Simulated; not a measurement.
# Birefringence of selenium

Selenium (Se) in the trigonal space group P3₁21; a = 4.366 Å and c = 4.954 Å. The run used PBE, for independent particles, on a mesh of 9 × 9 × 7 k-points with the bands interpolated in between.

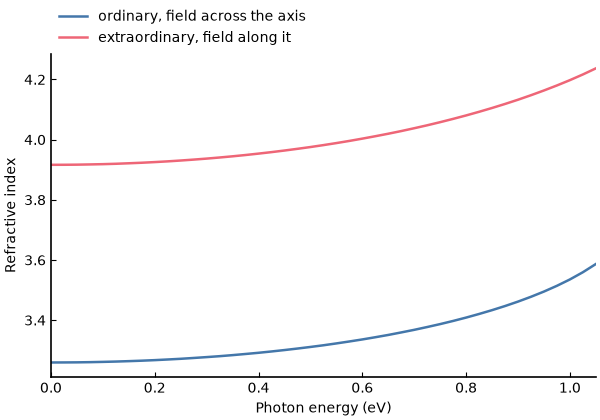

In this calculation the crystal is optically positive below the gap: light polarised along the optic axis sees the higher index, and the difference far below the gap is 0.657. At 1.0 eV, just below the smallest vertical gap of 1.22 eV, it is 0.662. Local fields are left out. They act differently on the two directions and can change the difference.

Since PBE tends to underestimate gaps, a measured index is probably lower.

Cost of the run (SCF, optical response and bands, PBE, Se, 3 atoms, k-mesh 6×6×5, cutoff 420 eV, dense mesh 9×9×7): 41 s of wall time on 4 threads of Intel Xeon 6975P-C (Granite Rapids), shared host.
